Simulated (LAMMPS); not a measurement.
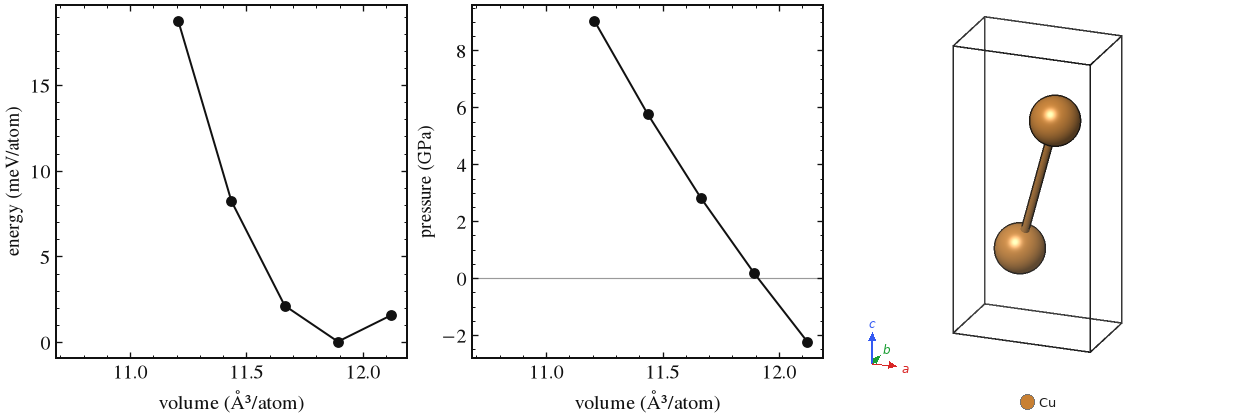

The picture above shows the energy and pressure against volume for Cu, space group P6_3/mmc (No. 194). The conventional cell is drawn beside the plot.

Cell as given: a = 2.534 Å, b = 2.534 Å, c = 4.113 Å, α = 90.00°, β = 90.00°, γ = 120.00°; 2 atoms.

How it was computed, with LAMMPS 22 Jul 2025 update 4: interatomic potential or force field; energies at scaled volumes of the given cell, shape and fractions fixed unless a setting frees them, counted from the fit's minimum, third-order Birch-Murnaghan fit.

method EAM; potentials CuNi.eam.alloy.

The points at volume 10.75 Å³/atom and 10.98 Å³/atom are left out of the plot. What values does the calculation give there?

```csv
volume (Å³/atom),energy (meV/atom),pressure (GPa)
10.75,54.52,16.26
10.98,34.07,12.46
```

Caveats: shape and atomic fractions are frozen while scaling, which makes layered, chain and framework solids too stiff.

Timing: the LAMMPS run behind this needed 0.12 s of wall time on one thread of Intel Xeon Platinum 8259CL (Skylake/Cascade Lake). Launch command: `lmp -in in.lammps -log none -nocite`. The host was shared with other jobs, which can slow a run.
